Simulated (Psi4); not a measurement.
**DLPNO-CCSD(T)/cc-pVDZ (density fitting, density fitting for correlation, pno convergence tight, sweep point 3) run of [C3H3]+ (SMILES c1c[cH+]1)**

What is the energy change on altering one bond length of [C3H3]+ at DLPNO-CCSD(T)/cc-pVDZ (density fitting, density fitting for correlation, pno convergence tight, sweep point 3)? 

The results are computed with Psi4 1.11.

**What is known from experiment.**

For mass-selected c-C₃H₂D⁺ ions in a 4 K trap, infrared/millimetre-wave double resonance gives ground-state rotational constants A₀ = 30747.25030 ± 0.00085, B₀ = 25465.51589 ± 0.00040 and C₀ = 13897.86084 ± 0.00023 MHz [1]. A calculation must use the masses of this isotopologue. The constants include zero-point vibrational averaging, so their precision far exceeds what a comparison with equilibrium constants can test.

Leak-out spectroscopy in the same trap places the band origin of the symmetric C–H stretch, ν₁, at 3168.565 cm⁻¹ [1]. This is an anharmonic fundamental; a harmonic frequency should lie higher, by roughly 100 cm⁻¹.

In the ν₁ = 1 state the constants are A = 30586.58 ± 0.69, B = 25421.40 ± 0.56 and C = 13859.82 ± 0.24 MHz, from a fit with the distortion constants held at their ground-state values [1]. They lie below the ground-state constants by 160.67, 44.12 and 38.04 MHz respectively, and these differences can be compared with calculated vibration–rotation corrections for ν₁.

Sources

[1] "High-resolution rovibrational and rotational spectroscopy of the singly deuterated cyclopropenyl cation, c-C3H2D+" (2023, doi:10.1039/d3fd00068k)

This is context; the session makes no direct comparison.

### 1 The structure to begin with

The species is [C3H3]+ (6 atoms), meant as a singlet with charge +1. SMILES: `c1c[cH+]1`. The coordinates come from a GFN2-xTB relaxation.

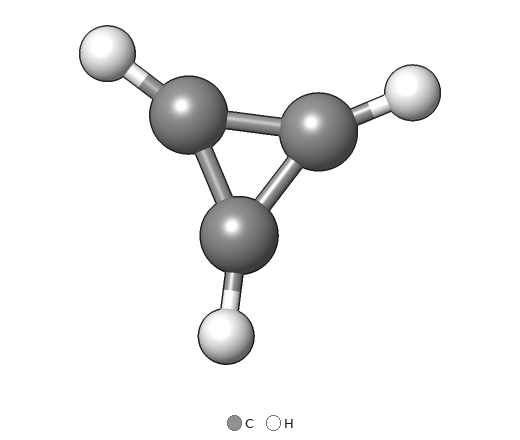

The structure, seen from a chosen angle (carbon grey, hydrogen white).

### 2 A single-point energy at DLPNO-CCSD(T)/cc-pVDZ (density fitting, density fitting for correlation, pno convergence tight, sweep point 3)

calc.dat

```
memory 1600 mb

molecule m {
  1 1
  C     -0.725910    -0.089840    -0.313190
  C      0.609880     0.210450    -0.465460
  C      0.115570    -0.120790     0.777310
  H     -1.705470    -0.208980    -0.735780
  H      1.435560     0.494820    -1.089740
  H      0.270370    -0.285670     1.826850
  symmetry c1
}

set {
  basis cc-pVDZ
  puream true
  scf_type df
  num_frozen_docc 3
  pno_convergence tight
}

E, wfn = energy('dlpno-ccsd(t)', return_wfn=True)
print_variables()
```

The run is started by

```console
$ psi4 -n 1 calc.dat calc.out
```

calc.out:

```text
[...]
  Running in c1 symmetry.
[...]
  Nuclear repulsion =   58.886584929216035
[...]
  Multiplicity = 1
[...]
  Nalpha       = 10
  Nbeta        = 10
[...]
    Number of basis functions: 57
[...]
   @DF-RHF iter   1:  -114.98781604820277   -2.54115e-01   2.99771e-03 DIIS/ADIIS
[...]
    Orbital Energies [Eh]
    ---------------------
    Doubly Occupied:
       1A    -11.577430     2A    -11.575475     3A    -11.575442
       4A     -1.507452     5A     -1.069947     6A     -1.069830
       7A     -0.984838     8A     -0.783993     9A     -0.783613
      10A     -0.758185
[...]
  @DF-RHF Final Energy:  -115.01287778198844
   => Energetics <=
    Nuclear Repulsion Energy =             58.8865849292160348
    One-Electron Energy =                -264.4265174780927055
    Two-Electron Energy =                  90.5270547668882273
    Total Energy =                       -115.0128777819884363
[...]
 Multipole Moments:
 ------------------------------------------------------------------------------------
     Multipole            Electronic (a.u.)      Nuclear  (a.u.)        Total (a.u.)
 ------------------------------------------------------------------------------------
 L = 1.  Multiply by 2.5417464519 to convert [e a0] to [Debye]
 Dipole X            :         -0.0003720            0.0007956            0.0004237
 Dipole Y            :         -0.0002299            0.0003027            0.0000728
 Dipole Z            :         -0.0011868            0.0023091            0.0011223
 Magnitude           :                                                    0.0012018
[...]
   * WARNING: This answer will likely vary from one obtained by a energy('dlpno-mp2') call
                due to lack of a semi-canonical MP2 prescreening step in DLPNO-MP2, as well
[...]
  @LCCSD(T) iter   4:  -0.015026653717  2.074e-09  6.697e-09        3
[...]
  "DLPNO PNO TRUNCATION ERROR"      =>      -0.000017899178
  "DLPNO SC-LMP2 PAIR ENERGY"       =>       0.000000000000
[...]
```

Run time: 25 s. Hardware: 1 thread of Intel Xeon Platinum 8275CL at 3.00GHz (Skylake/Cascade Lake), shared host; peak memory 0.36 GiB.

### 3 The distorted shape, same level

job.inp

```
memory 1600 mb

molecule mol {
  1 1
  C     -0.756876    -0.056857    -0.523140
  C      0.578914     0.243433    -0.675410
  C      0.084604    -0.087807     0.567360
  H     -1.736436    -0.175997    -0.945730
  H      1.404594     0.527803    -1.299690
  H      0.270370    -0.285670     1.826850
  units angstrom
  symmetry c1
}

set {
  puream true
  scf_type df
  num_frozen_docc 3
  pno_convergence tight
}

energy_value, wavefunction = energy("dlpno-ccsd(t)/cc-pVDZ", return_wfn=True)
```

The run is started by

```console
$ psi4 job.inp job.out -n 1
```

job.out:

```text
[...]
  Running in c1 symmetry.
[...]
  Nuclear repulsion =   58.161062088664195
[...]
  Multiplicity = 1
[...]
  Nalpha       = 10
  Nbeta        = 10
[...]
    Number of basis functions: 57
[...]
   @DF-RHF iter   1:  -114.96648562373829   -3.28257e-01   2.96390e-03 DIIS/ADIIS
[...]
    Orbital Energies [Eh]
    ---------------------
    Doubly Occupied:
       1A    -11.584150     2A    -11.573370     3A    -11.572137
       4A     -1.503911     5A     -1.066784     6A     -1.040027
       7A     -0.947891     8A     -0.779689     9A     -0.762189
      10A     -0.754493
[...]
  @DF-RHF Final Energy:  -114.99088633608697
   => Energetics <=
    Nuclear Repulsion Energy =             58.1610620886641954
    One-Electron Energy =                -263.1346142835169530
    Two-Electron Energy =                  89.9826658587657704
    Total Energy =                       -114.9908863360869731
[...]
 Multipole Moments:
 ------------------------------------------------------------------------------------
     Multipole            Electronic (a.u.)      Nuclear  (a.u.)        Total (a.u.)
 ------------------------------------------------------------------------------------
 L = 1.  Multiply by 2.5417464519 to convert [e a0] to [Debye]
 Dipole X            :         -0.0084757            0.0275762            0.0191004
 Dipole Y            :          0.0083020           -0.0282222           -0.0199202
 Dipole Z            :         -0.0559280            0.1838814            0.1279534
 Magnitude           :                                                    0.1308959
[...]
   * WARNING: This answer will likely vary from one obtained by a energy('dlpno-mp2') call
                due to lack of a semi-canonical MP2 prescreening step in DLPNO-MP2, as well
[...]
  @LCCSD(T) iter   4:  -0.015565149688 -1.968e-09  6.900e-09        2
[...]
```

It took 26 s on 1 thread of Intel Xeon Platinum 8275CL at 3.00GHz (Skylake/Cascade Lake), shared host; peak memory 0.36 GiB.

### 4 Results

At DLPNO-CCSD(T)/cc-pVDZ (density fitting, density fitting for correlation, pno convergence tight, sweep point 3), 3 core orbitals frozen:

| quantity | value |
| --- | --- |
| first shape: total energy | -115.40171 Eh |
| first shape: HOMO energy (Hartree–Fock orbitals) | -20.63 eV |
| first shape: LUMO energy (Hartree–Fock orbitals) | -3.21 eV |
| first shape: HOMO–LUMO gap (Hartree–Fock orbitals) | 17.42 eV |
| first shape: correlation energy (3 core orbitals frozen) | -388.8 mEh |
| first shape: (T) correction | -15.05 mEh |
| first shape: T1 diagnostic | 0.009 |
| distorted shape: total energy | -115.38468 Eh |
| distorted shape: HOMO energy (Hartree–Fock orbitals) | -20.53 eV |
| distorted shape: LUMO energy (Hartree–Fock orbitals) | -3.13 eV |
| distorted shape: HOMO–LUMO gap (Hartree–Fock orbitals) | 17.40 eV |
| distorted shape: correlation energy (3 core orbitals frozen) | -393.8 mEh |
| distorted shape: (T) correction | -15.59 mEh |
| distorted shape: T1 diagnostic | 0.009 |
| energy change with the C3–H6 bond stretched from 1.074 to 1.288 Å | 0.463 eV |

**Reading.** With the C3–H6 bond stretched from 1.074 to 1.288 Å the energy rises by 0.46 eV (44.7 kJ/mol). The first shape isn't relaxed at this level, so the change isn't measured from a minimum. The triples (first shape) make up 3.9 % of the correlation energy. The triples (distorted shape) make up 4.0 % of the correlation energy.
